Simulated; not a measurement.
# MoW: densities and their differences, part 2 of 2

Aim: see in MoW how the density differs from that of free atoms, which states sit where, where a hole goes, how expansion changes the bonding charge, how the density follows a moved atom and how the functional moves the density. The geometry is as listed and is not relaxed.

DFT PBE, scalar-relativistic, plane waves, PAW. The steps go on from the part before.

### Step 6. The cell at 106 % of its volume

Fractional coordinates and the k mesh are kept.

input.yaml reads:

```yaml
crystal:
  lattice:
    - [1.6102568911, -2.2781203072, 0.0]
    - [1.6102568911, 2.2781203072, 0.0]
    - [0.0, 0.0, 4.5745888122]
  atoms:
    - { symbol: Mo, position: [0.0, 0.0, 0.0] }
    - { symbol: W, position: [0.5, 0.5, 0.5] }
basis:
  ecutwfc: 500
  fft_grid_basis: typed
kpoints:
  mp_grid: { grid: [14, 14, 8] }
hamiltonian:
  xc: pbe
scf:
  occupations: { method: gaussian, width: 0.05 }
output:
  forces: true
  stress: true
  eigenvalues: true
  bader: true
  write_density: true
  volumetric_format: npy
  elf: true
```

The run is started by

```sh
dft run input.yaml --threads 1 --pin off --max-ram 2560MiB --backend cpu --events-out ev --progress --plain --runs-dir out
```

Log, shortened:

```text
Warning: RAYON_NUM_THREADS=1 ignored (pool sized by the plan → 1); use --threads N
[...]
Pseudopotentials: kind: paw
Pseudopotential: Mo, paw, valence charge 14, recommended cutoff 420 eV (normal), Mo.paw
Pseudopotential: W, paw, valence charge 14, recommended cutoff 420 eV (normal), W.paw
Functional definition: PBE
[...]
Crystal: 2 atoms, lattice volume = 33.562 Å³
Basis set: ecut = 500 eV, 857 PW (Γ), exchange–correlation on 48×48×72 points (8 copies of the dense FFT grid, shifted against one another)
Bands: 18, of which v1, the nominal top of the filled ones, is band 14 counted from 1 (13 counted from 0)
Symmetry: 8 space group operations
Space group: Cmmm (ITA 65), of the structure as read, at distance tolerance 3.2e-5 Å
k-points: 285 of 1568
[...]
SCF iter   1: F=—  HF=-15340.777373 eV  |F-HF|=—  |Δ(HF+E_count)|=         —  Δρ=3.88e-3  dr2=1.29e-2  ethr=1.77e-3  ⟨swp⟩=5.3  Hψ=22438  notcnv=0
[...]
SCF converged after 6 iterations
Free energy (F): -15340.776839 eV
[...]
E sigma→0 (E₀):  -15340.775751 eV
Entropy (-TS):   -0.002176 eV (-1.088 meV/atom)
Fermi energy:    20.378144 eV
[...]
--- Forces (eV/Å), atoms counted from 1 ---
  atom   1  Mo    -0.00000000     0.00000000     0.00000000
  atom   2  W      0.00000000     0.00000000     0.00000000
[...]
--- Stress (GPa, compression-positive) ---
      -12.677821       0.000000       0.000000
        0.000000     -12.287642       0.000000
        0.000000       0.000000     -12.930242
  P = ⅓ Tr σ = -12.6319 GPa (-126.319 kbar)
--- Band table (eV; the first three rows and the last of 285) ---
  k-point 0: bands = ["-53.8209", "-40.9006", "-18.1636", "-17.7258", "-17.5336", "-14.8659", "-14.5699", "-14.4204", "11.9956", "15.0374", "17.1190", "19.0829", "19.0892", "19.1522", "21.2124", "21.7942", "21.9611", "22.3905"]
[...]
--- Bader charges: 2 sites ---
  site symbol  charge [e]  shift [e]
     0     Mo      0.0903     0.0000
     1      W     -0.0903     0.0000
  estimated error of the sums over rays = 4.8e-4 e
```

Wall time 27 s (1 thread of Arm Neoverse V1, shared host); peak memory 0.44 GiB.

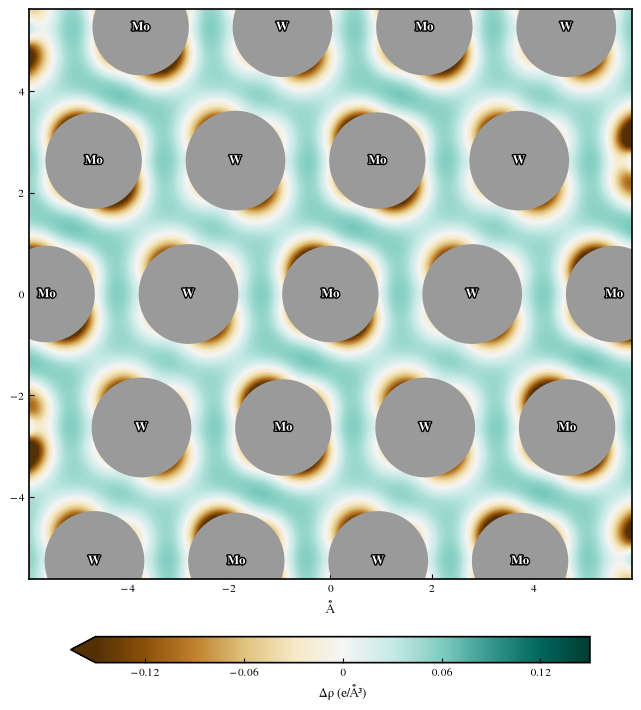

Deformation density (self-consistent density less superposed neutral spherical atoms): a map on the (111) plane of the conventional cell, with grey discs over the atomic cores.

*Describe the bonding charge.*

Mo–Mo (2.79 Å): Δρ is +0.06 e/Å³ at the midpoint.
W–W (2.79 Å): Δρ is +0.05 e/Å³ at the midpoint.
Mo–W (2.80 Å): Δρ is +0.06 e/Å³ at the midpoint.
Outside the cores the largest gain is 0.06 e/Å³, 1.4 Å from a Mo nucleus, and the largest loss 0.16 e/Å³, at the edge of the Mo core regions.
In all about 0.39 e an atom is rearranged against the free atoms.
Bader charges: Mo +0.09 and W −0.09 e.

### Step 7. Moving Mo1 by 0.15 Å

The shift is (-0.025, -0.146, -0.022) Å; all periodic copies of the atom move with it.

input.yaml reads:

```yaml
crystal:
  lattice:
    - [1.5792827, -2.23429939, 0.0]
    - [1.5792827, 2.23429939, 0.0]
    - [0.0, 0.0, 4.48659404]
  atoms:
    - { symbol: Mo, position: [0.0249138201, -0.0405902365, -0.0048170416] }
    - { symbol: W, position: [0.5, 0.5, 0.5] }
basis:
  ecutwfc: 500
  fft_grid_basis: typed
kpoints:
  mp_grid: { grid: [14, 14, 8] }
hamiltonian:
  xc: pbe
scf:
  occupations: { method: gaussian, width: 0.05 }
output:
  forces: true
  stress: true
  eigenvalues: true
  bader: true
  write_density: true
  volumetric_format: npy
```

The run is started by

```sh
dft run input.yaml --threads 1 --pin off --max-ram 2560MiB --backend cpu --events-out ev --progress --plain --runs-dir out
```

Log, shortened:

```text
Warning: RAYON_NUM_THREADS=1 ignored (pool sized by the plan → 1); use --threads N
[...]
[... 4 set-up lines as earlier in the session ...]
[...]
Crystal: 2 atoms, lattice volume = 31.663 Å³
Basis set: ecut = 500 eV, 773 PW (Γ), exchange–correlation on 40×40×72 points (8 copies of the dense FFT grid, shifted against one another)
Bands: 18, of which v1, the nominal top of the filled ones, is band 14 counted from 1 (13 counted from 0)
Symmetry: 1 space group operations
Space group: P1 (ITA 1), of the structure as read, at distance tolerance 3.2e-5 Å
k-points: 788 of 1568 (time reversal used)
[...]
SCF converged after 7 iterations
Free energy (F): -15340.766905 eV
[...]
E sigma→0 (E₀):  -15340.766019 eV
Entropy (-TS):   -0.001770 eV (-0.885 meV/atom)
Fermi energy:    21.778965 eV
[...]
--- Forces (eV/Å), atoms counted from 1 ---
  atom   1  Mo     0.10085880     0.93371991     0.30788512
  atom   2  W     -0.10085890    -0.93371852    -0.30790367
[...]
--- Stress (GPa, compression-positive) ---
        2.989122      -0.028493       0.034238
       -0.028493       1.673616       0.429269
        0.034239       0.429269       4.254067
  P = ⅓ Tr σ = 2.9723 GPa (29.723 kbar)
--- Band table (eV; the first three rows and the last of 788) ---
  k-point 0: bands = ["-52.3094", "-39.4453", "-16.7390", "-16.1871", "-15.9617", "-13.3952", "-13.0558", "-12.8793", "13.1342", "16.1189", "18.2873", "20.3610", "20.4592", "20.5301", "22.8201", "23.2892", "23.4366", "23.9126"]
[...]
--- Bader charges: 2 sites ---
  site symbol  charge [e]  shift [e]
     0     Mo      0.0828     0.0000
     1      W     -0.0828     0.0000
  estimated error of the sums over rays = 4.3e-4 e
```

Wall time 64 s (1 thread of Arm Neoverse V1, shared host); peak memory 0.79 GiB.

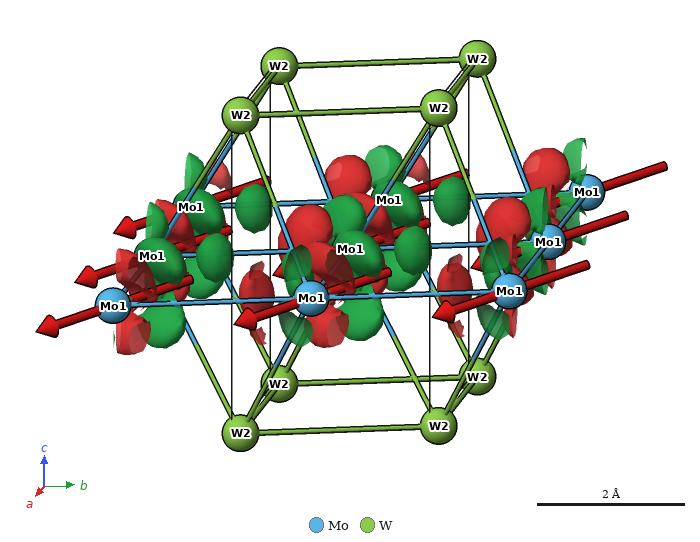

Mo1 was moved by 0.15 Å roughly along [1 −2 0] (arrow, not to scale). Change of the density less the rigid motion of the neutral atom's own density: green surfaces at +0.05 and red ones at −0.05 e/Å³, in the cell of the calculation (origin moved) seen slightly off an axis.

*Describe the electronic response.*

About 0.18 e is rearranged in the cell. The largest gain outside the cores, 0.1 e/Å³, lies at the edge of the Mo core regions, and the largest loss, 0.07 e/Å³, at the edge of the Mo core regions.

*How strongly is the atom pulled back?*

The force on it changes by 0.97 eV/Å along the move, against it: a stiffness of about 6.5 eV/Å² for this sublattice shift.

### Step 8. The same cell with r2SCAN

input.yaml reads:

```yaml
crystal:
  lattice:
    - [1.5792827, -2.23429939, 0.0]
    - [1.5792827, 2.23429939, 0.0]
    - [0.0, 0.0, 4.48659404]
  atoms:
    - { symbol: Mo, position: [0.0, 0.0, 0.0] }
    - { symbol: W, position: [0.5, 0.5, 0.5] }
basis:
  ecutwfc: 500
  fft_grid_basis: typed
kpoints:
  mp_grid: { grid: [14, 14, 8] }
hamiltonian:
  xc: r2scan
scf:
  occupations: { method: gaussian, width: 0.05 }
output:
  forces: true
  stress: true
  eigenvalues: true
  bader: true
  write_density: true
  volumetric_format: npy
```

The run is started by

```sh
dft run input.yaml --threads 1 --pin off --max-ram 2560MiB --backend cpu --events-out ev --progress --plain --runs-dir out
```

Log, shortened:

```text
Warning: RAYON_NUM_THREADS=1 ignored (pool sized by the plan → 1); use --threads N
[...]
[... 1 set-up line as earlier in the session ...]
Pseudopotential: Mo, paw, valence charge 14, recommended cutoff 500 eV (meta_gga), Mo.paw
Pseudopotential: W, paw, valence charge 14, recommended cutoff 500 eV (meta_gga), W.paw
Functional definition: r2SCAN
[...]
Crystal: 2 atoms, lattice volume = 31.663 Å³
Basis set: ecut = 500 eV, 773 PW (Γ), exchange–correlation on 80×80×144 points (64 copies of the dense FFT grid, shifted against one another)
Bands: 18, of which v1, the nominal top of the filled ones, is band 14 counted from 1 (13 counted from 0)
[... 2 set-up lines as earlier in the session ...]
k-points: 285 of 1568
[...]
SCF converged after 7 iterations
Free energy (F): -15364.887755 eV
[...]
E sigma→0 (E₀):  -15364.886806 eV
Entropy (-TS):   -0.001899 eV (-0.950 meV/atom)
Fermi energy:    21.706021 eV
[...]
--- Forces (eV/Å), atoms counted from 1 ---
  atom   1  Mo     0.00000000     0.00000000     0.00000000
  atom   2  W      0.00000000     0.00000000     0.00000000
[...]
--- Stress (GPa, compression-positive) ---
       -0.830449       0.000000       0.000000
        0.000000      -0.309542       0.000000
        0.000000       0.000000      -1.743200
  P = ⅓ Tr σ = -0.9611 GPa (-9.611 kbar)
--- Band table (eV; the first three rows and the last of 285) ---
  k-point 0: bands = ["-54.3325", "-41.5145", "-18.1355", "-17.5378", "-17.2944", "-14.7092", "-14.3488", "-14.1554", "12.5771", "15.7443", "17.9942", "20.2409", "20.2439", "20.3107", "22.6074", "23.4562", "23.6602", "24.1114"]
[...]
--- Bader charges: 2 sites ---
  site symbol  charge [e]  shift [e]
     0     Mo      0.1077     0.0000
     1      W     -0.1077     0.0000
  estimated error of the sums over rays = 4.6e-4 e
```

Run time: 37 s. Hardware: 1 thread of Arm Neoverse V1, shared host; peak memory 0.49 GiB.

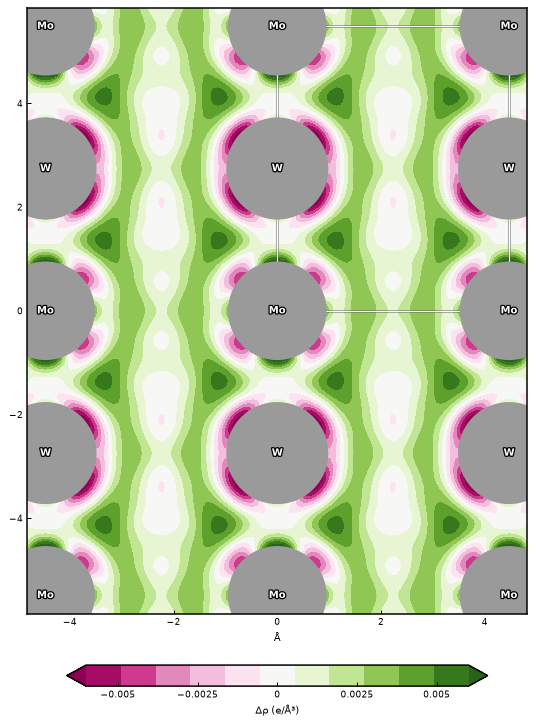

MoW: difference of two self-consistent densities at the same geometry, ρ(r2SCAN) − ρ(PBE), on the (101̄) plane of the conventional cell. Grey discs cover the cores, where the PAW densities can't be compared.

Both runs: unnamed code, plane waves and PAW, same cutoff and k-points.

*What differs between the two levels of theory?*

- r2SCAN has more density at the edge of the Mo core regions (up to 0.008 e/Å³) and less at the edge of the W core regions (by 0.02 e/Å³).
- Bader charges are Mo +0.08 and W −0.08 e with PBE and Mo +0.11 and W −0.11 e with r2SCAN.

### Step 9. Outcome

The summary covers parts 1 to 2.

| quantity | value |
| --- | --- |
| gap on the mesh | none (metal) |
| pressure | 2.5 GPa |
| Bader charges | Mo +0.08, W -0.08 e |
| the states at the Fermi level | Mo 4d (55 %) and W 5d (40 %) |
| at 106 % volume | -12.6 GPa, gap none (metal), Bader Mo +0.09, W -0.09 e |
| stiffness against the shift of Mo1 | 6.5 eV/Å² |
| with r2SCAN | gap none (metal), -1.0 GPa, 37 s against 29 s |

**Reading.** Mo–Mo (2.74 Å): Δρ is +0.06 e/Å³ at the midpoint. W–W (2.74 Å): Δρ is +0.05 e/Å³ at the midpoint. In space (atomic cells sized by Bader volumes, not orbital character) the change of density that the hole brings, screening included, divides as W about 50 % and Mo about 50 %; this need not match the band edge's orbital character. Mo–Mo goes from 2.74 to 2.79 Å with the volume, and the deformation density at its midpoint stays at +0.06 e/Å³. r2SCAN has more density at the edge of the Mo core regions (up to 0.008 e/Å³) and less at the edge of the W core regions (by 0.02 e/Å³). The runs treat W without spin-orbit coupling.
